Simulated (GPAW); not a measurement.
**C K-edge XANES of Sc3OsC4 (Immm)**

What does one-electron theory with a core hole give for the C K edge of Sc3OsC4 (Immm)?

Calculated with GPAW 26.7.0; X-ray absorption from dipole matrix elements to empty bands, plane-wave PAW LDA, without spin-orbit coupling.

### 1. The structure

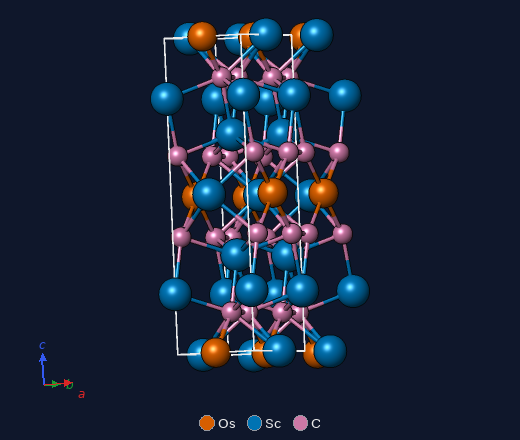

The starting structure, seen slightly off an axis (osmium orange, scandium blue, carbon pink). 1×2×1 cells are drawn. This picture shows the conventional cell, with its axes. Some periodic images of atoms are drawn too.

Coordinates:

```cif
data_structure
_symmetry_space_group_name_H-M 'Immm'
_symmetry_Int_Tables_number 71
_cell_length_a 3.3271
_cell_length_b 4.4794
_cell_length_c 12.3570
_cell_angle_alpha 90.000
_cell_angle_beta 90.000
_cell_angle_gamma 90.000
_cell_volume 184.16
loop_
_atom_site_label
_atom_site_type_symbol
_atom_site_symmetry_multiplicity
_atom_site_Wyckoff_symbol
_atom_site_fract_x
_atom_site_fract_y
_atom_site_fract_z
_atom_site_occupancy
Os1 Os 2 b 0.50000 0.00000 0.00000 1
Sc1 Sc 4 i 0.00000 0.00000 0.80904 1
Sc2 Sc 2 d 0.00000 0.50000 0.00000 1
C1 C 8 l 0.00000 0.16140 0.62861 1
```

### 2. The field without a hole

A plain self-consistent run shows whether there is a gap, which decides the set-up of the core-hole run.

The input, scf.py:

```python
import numpy as np
from ase import Atoms
from ase.parallel import parprint, paropen
from gpaw import GPAW, PW, FermiDirac, Mixer, MixerDif, setup_paths
from gpaw.test import gen
setup_paths.insert(0, '.')
gen('C', name='nch1s', xcname='LDA', corehole=(1, 0, 0), write_xml=True)
from gpaw.mpi import world
world.barrier()

atoms = Atoms('OsSc3C4',
    cell=[[-1.66355, 2.2397, 6.1785],
     [1.66355, -2.2397, 6.1785],
     [1.66355, 2.2397, -6.1785]],
    scaled_positions=[[0, 0.5, 0.5],
     [0.80904, 0.80904, 0],
     [0.19096, 0.19096, 0],
     [0.5, 0, 0.5],
     [0.79001, 0.62861, 0.1614],
     [0.46721, 0.62861, 0.8386],
     [0.20999, 0.37139, 0.8386],
     [0.53279, 0.37139, 0.1614]],
    pbc=True)
atoms.calc = calc = GPAW(legacy_gpaw=True, mode=PW(430, force_complex_dtype=True), xc='LDA', setups={4: 'nch1s'},
    kpts={'size': (8, 8, 8), 'gamma': True}, occupations=FermiDirac(0.05),
    charge=0, mixer=Mixer(0.1, 5, 50), maxiter=150,
    convergence={'density': 0.0001, 'eigenstates': 1e-6}, txt='scf.txt')
energy = atoms.get_potential_energy() + calc.get_reference_energy()
ef = calc.get_fermi_level()
out = dict(energy=energy, fermi=ef, forces=atoms.get_forces().tolist())
parprint(f'all-electron energy {energy:.4f} eV, Fermi level {ef:.4f} eV')
ev = np.array([[calc.get_eigenvalues(k, s) for k in range(len(calc.get_ibz_k_points()))] for s in range(calc.get_number_of_spins())])
out['homo'], out['lumo'], out['counts'] = ev[ev < ef].max(), ev[ev > ef].min(), sorted(set((ev < ef).sum((0, 2)).tolist()))
out['filled'] = (ev[:, 0] < ef).sum(1).tolist()
import json
with paropen('out.json', 'w') as f:
    json.dump(out, f)
```

Command:

```sh
OMP_NUM_THREADS=1 mpirun -n 4 gpaw python scf.py
```

Numbers of over 12 decimals in the logs are rounded to 6 here.

The program printed:

```text
Input parameters:
  convergence: {density: 0.0001,
                eigenstates: 1e-06}
  kpts: {gamma: True,
         size: (8, 8, 8)}
  maxiter: 150
  mixer: {backend: pulay,
          beta: 0.1,
          method: separate,
          nmaxold: 5,
          weight: 50}
  mode: {ecut: 430.0,
         force_complex_dtype: True,
         name: pw}
  occupations: {fixmagmom: False,
                name: fermi-dirac,
                width: 0.05}
  setups: {4: nch1s}

Initialize ...

[... PAW data sets ...]

Reference energy: -534957.246248  # eV

Spin-paired calculation

[... convergence settings ...]
Symmetries present (total): 2
  [... symmetry matrices ...]

512 k-points: 8 x 8 x 8 Monkhorst-Pack grid + [1/16,1/16,1/16]
150 k-points in the irreducible part of the Brillouin zone
       k-points in crystal coordinates                weights
   0:     0.00000000    0.00000000    0.00000000          1/512
   1:     0.00000000    0.12500000   -0.12500000          2/512
   2:     0.00000000    0.25000000   -0.25000000          2/512
   3:     0.00000000    0.37500000   -0.37500000          2/512
   4:     0.00000000    0.50000000    0.50000000          1/512
   5:     0.12500000   -0.37500000    0.25000000          4/512
   6:     0.12500000   -0.37500000    0.37500000          2/512
   7:     0.12500000   -0.25000000    0.12500000          4/512
   8:     0.12500000   -0.25000000    0.25000000          2/512
   9:     0.12500000   -0.12500000   -0.12500000          2/512
          ...
 149:     0.50000000    0.50000000    0.50000000          1/512

Wave functions: Plane wave expansion
  Cutoff energy: 430.000 eV
  Number of coefficients (min, max): 1840, 1893
  Pulay-stress correction: 0.000000 eV/Ang^3 (de/decut=0.000000)
  Using FFTW library
  Wavefunction extrapolation:
    Improved wavefunction reuse through dual PAW basis

Occupation numbers: Fermi-Dirac:
  width: 0.0500  # eV

Eigensolver
   Davidson(niter=2)

Densities:
  Coarse grid: 35*35*35 grid
  Fine grid: 70*70*70 grid
  Total Charge: 0.000000

Density mixing:
  Method: separate
  Backend: pulay
  Linear mixing parameter: 0.1
  old densities: 5
  Width of damping distribution: 1.1
  Damping of long wavelength oscillations: 50

[... Hamiltonian set-up ...]
Number of atoms: 8
Number of atomic orbitals: 67
Number of bands in calculation: 42
Number of valence electrons: 63
Bands to converge: occupied

... initialized

Initializing position-dependent things.

Density initialized from atomic densities
Creating initial wave functions:
  42 bands from LCAO basis set

       Sc

        C

        C

       Sc   C

         Sc
           Os
            C

Atomic positions and initial magnetic moments

Positions:
   0 Os     1.663550    0.000000    0.000000    ( 0.0000,  0.0000,  0.0000)
   1 Sc     0.000000    0.000000    9.997307    ( 0.0000,  0.0000,  0.0000)
   2 Sc     0.000000    0.000000    2.359693    ( 0.0000,  0.0000,  0.0000)
   3 Sc     0.000000    2.239700    0.000000    ( 0.0000,  0.0000,  0.0000)
   4 C      0.000000    0.722975    7.767734    ( 0.0000,  0.0000,  0.0000)
   5 C      1.663550    1.516725    1.589234    ( 0.0000,  0.0000,  0.0000)
   6 C      1.663550    1.516725   -1.589234    ( 0.0000,  0.0000,  0.0000)
   7 C     -0.000000    0.722975    4.589266    ( 0.0000,  0.0000,  0.0000)

Unit cell:
           periodic     x           y           z      points  spacing
  1. axis:    yes   -1.663550    2.239700    6.178500    35     0.1203
  2. axis:    yes    1.663550   -2.239700    6.178500    35     0.0918
  3. axis:    yes    1.663550    2.239700   -6.178500    35     0.0763

  Lengths:   6.779197   6.779197   6.779197
  Angles:  151.590187 141.416518  48.603397

Effective grid spacing dv^(1/3) = 0.1290

iter:   1   -76.574263
iter:   2   -74.693868   -0.01  -1.08
iter:   3   -72.646838   -0.05  -1.19
iter:   4   -72.767685   -0.33  -1.45
iter:   5   -72.901080   -0.72  -1.59
iter:   6   -73.306969   -1.03  -1.64
iter:   7   -72.980550   -0.74  -1.68
iter:   8   -72.994053   -1.23  -2.15
iter:   9   -72.975057c  -1.83  -2.25
iter:  10   -72.974864c  -2.12  -2.47
iter:  11   -72.970565c  -2.54  -2.61
iter:  12   -72.970365c  -3.02  -2.95
iter:  13   -72.970482c  -3.39  -3.12
iter:  14   -72.970476c  -3.75  -3.26
iter:  15   -72.970527c  -4.02  -3.43
iter:  16   -72.970540c  -4.28  -3.66
iter:  17   -72.970534c  -4.45  -3.85
iter:  18   -72.970546c  -4.83  -4.03c
iter:  19   -72.970554c  -5.09  -4.18c
iter:  20   -72.970555c  -5.29  -4.26c
iter:  21   -72.970559c  -5.56  -4.34c
iter:  22   -72.970559c  -5.79  -4.60c
iter:  23   -72.970559c  -6.05c -4.91c

Converged after 23 iterations.

Dipole moment: (0.000000, 0.000000, 0.000000) |e|*Ang

Energy contributions relative to reference atoms: (reference = -534957.246248)

Kinetic:        +33.470528
Potential:      -33.599467
External:        +0.000000
XC:             -73.018023
Entropy (-ST):   -0.019844
Local:           +0.186325
SIC:             +0.000000
--------------------------
Free energy:    -72.980481
Extrapolated:   -72.970559

Showing only first 2 kpts
 Kpt  Band  Eigenvalues  Occupancy
  0    29      8.77974    2.00000
  0    30     10.11345    0.00207
  0    31     10.23306    0.00019
  0    32     10.47792    0.00000

  1    29      8.44769    2.00000
  1    30      9.64728    1.84157
  1    31     10.08570    0.00361
  1    32     10.29793    0.00005

Fermi level: 9.76993

No gap
No difference between direct/indirect transitions

Forces in eV/Ang:
  0 Os    0.00000    0.00000    0.00000
  1 Sc    0.00000    0.00000    0.06110
  2 Sc    0.00000   -0.00000   -0.06110
  3 Sc    0.00000    0.00000   -0.00000
  4 C     0.00000   -0.18756   -0.30766
  5 C     0.00000    0.18756   -0.30766
  6 C     0.00000    0.18756    0.30766
  7 C     0.00000   -0.18756    0.30766
Scalar-relativistic atomic LDA calculation for C (Carbon, Z=6)
Core hole in 1s state (1s occupation: 2.0)
300 radial gridpoints.
|------------------------------------------------|
|------------------------------------------------|
[... the atom generator's iteration count ...]

Energy contributions:
-------------------------
Kinetic:      +37.233774
XC:            -4.729621
Potential:    -69.944456
-------------------------
Total:        -37.440303

state      eigenvalue         ekin         rmax
-----------------------------------------------
1s^2.0 :    -9.951671    15.733548        0.175
2s^2.0 :    -0.501207     1.649369        1.216
2p^2.0 :    -0.198967     1.233970        1.191
-----------------------------------------------
(units: Bohr and Hartree)

Generating PAW setup
Kinetic energy of the core from tauc = 31.481335
Cutoffs:
rc(s)=1.200
rc(p)=1.200
rc(d)=1.200
rc(vbar)=1.080
rc(comp)=1.200
rc(nct)=1.200

Kinetic energy of the core states: 31.467096
Charge: 0.0
Core electrons: 2.0
Valence electrons: 4.0
Pseudo-core charge: 0.032813
Shape function alpha=6.944
Pseudo-electron charge 4.032078
state    eigenvalue         norm
--------------------------------
2s(2) :    -0.501207     1.045313
*s    :     0.498793
2p(2) :    -0.198967     0.954320
*p    :     0.801033
*d    :     0.000000
--------------------------------

Diagonalizing with gridspacing h=0.050

state   all-electron     PAW
-------------------------------
2s:      -0.501207    -0.501829
2p:      -0.198967    -0.199729
*d:                    0.045938
*f:                    0.074849
-------------------------------
all-electron energy -535030.2168 eV, Fermi level 9.7699 eV
```

Elapsed: 3 min, on 4 MPI ranks of Intel Xeon Platinum 8488C (Sapphire Rapids), shared host; peak memory 0.37 GiB; 12 min of CPU time.

The mesh shows no gap, so the system is treated as a metal and the core electron is put at the Fermi level (neutral cell).

### 3. Supercell without a hole, the energy reference

The photon energy needs a difference of total energies, so the cell and mesh of the coming hole run are first run without a hole.

Changes to scf.py since step 2:

```diff
@@ -10,17 +10,25 @@
 
-atoms = Atoms('OsSc3C4',
-    cell=[[-1.66355, 2.2397, 6.1785],
-     [1.66355, -2.2397, 6.1785],
-     [1.66355, 2.2397, -6.1785]],
-    scaled_positions=[[0, 0.5, 0.5],
-     [0.80904, 0.80904, 0],
-     [0.19096, 0.19096, 0],
-     [0.5, 0, 0.5],
-     [0.79001, 0.62861, 0.1614],
-     [0.46721, 0.62861, 0.8386],
-     [0.20999, 0.37139, 0.8386],
-     [0.53279, 0.37139, 0.1614]],
+atoms = Atoms('Os2Sc6C8',
+    cell=[[3.3271, -4.4794, 0],
+     [3.3271, 4.4794, 0],
+     [-1.66355, 2.2397, 6.1785]],
+    scaled_positions=[[0.25, 0.25, 0],
+     [0.75, 0.75, 0],
+     [0.80904, 0, 0.61808],
+     [0.30904, 0.5, 0.61808],
+     [0.19096, 0, 0.38192],
+     [0.69096, 0.5, 0.38192],
+     [0.75, 0.25, 0],
+     [0.25, 0.75, 0],
+     [0.54791, 0.0807, 0.25722],
+     [0.04791, 0.5807, 0.25722],
+     [0.20931, 0.4193, 0.25722],
+     [0.70931, 0.9193, 0.25722],
+     [0.95209, 0.4193, 0.74278],
+     [0.45209, 0.9193, 0.74278],
+     [0.29069, 0.0807, 0.74278],
+     [0.79069, 0.5807, 0.74278]],
     pbc=True)
-atoms.calc = calc = GPAW(legacy_gpaw=True, mode=PW(430, force_complex_dtype=True), xc='LDA', setups={4: 'nch1s'},
-    kpts={'size': (8, 8, 8), 'gamma': True}, occupations=FermiDirac(0.05),
+atoms.calc = calc = GPAW(legacy_gpaw=True, mode=PW(430, force_complex_dtype=True), xc='LDA', setups={8: 'nch1s'},
+    kpts={'size': (4, 3, 4), 'gamma': True}, occupations=FermiDirac(0.1),
     charge=0, mixer=Mixer(0.1, 5, 50), maxiter=150,
```

The program printed:

```text
Input parameters:
  convergence: {density: 0.0001,
                eigenstates: 1e-06}
  kpts: {gamma: True,
         size: (4, 3, 4)}
  maxiter: 150
  mixer: {backend: pulay,
          beta: 0.1,
          method: separate,
          nmaxold: 5,
          weight: 50}
  mode: {ecut: 430.0,
         force_complex_dtype: True,
         name: pw}
  occupations: {fixmagmom: False,
                name: fermi-dirac,
[...]
2s(2) :    -0.501207     1.045313
*s    :     0.498793
2p(2) :    -0.198967     0.954320
*p    :     0.801033
*d    :     0.000000
--------------------------------

Diagonalizing with gridspacing h=0.050

state   all-electron     PAW
-------------------------------
2s:      -0.501207    -0.501829
2p:      -0.198967    -0.199729
*d:                    0.045938
*f:                    0.074849
-------------------------------
all-electron energy -1070060.3892 eV, Fermi level 9.7933 eV
[key lines of the parts left out:]
Converged after 25 iterations.
Dipole moment: (0.000000, -0.000000, -0.000000) |e|*Ang
Free energy:   -145.998378
Fermi level: 9.79327
```

Wall time 82 s (4 MPI ranks); peak memory 0.33 GiB; 5.4 min of CPU time.

Reference energy: -1070060.389 eV with the cores included.

(Continued in part 2 of 2.)

[Banner, clock and machine lines of the logs are left out without a mark of their own.]

[Logs are printed without paths, hosts, clocks, repeated set-up lines and the standing remarks that a program may print on its own settings, such as how far it seeks lower states.]

[Hosts, paths, dates, database ids (printed as entryN), source tags and the programs' standing remarks are cut or masked in the printed files.]

[Lists of maxima count a maximum above −3 eV only where it reaches 4 % of the highest in the window and stands out from its surroundings by 2 % of it (1.5 % where it reaches 55 %); shoulders and weaker maxima are passed over, and of the rest the first, up to two pre-edge ones and the few strongest are named.]
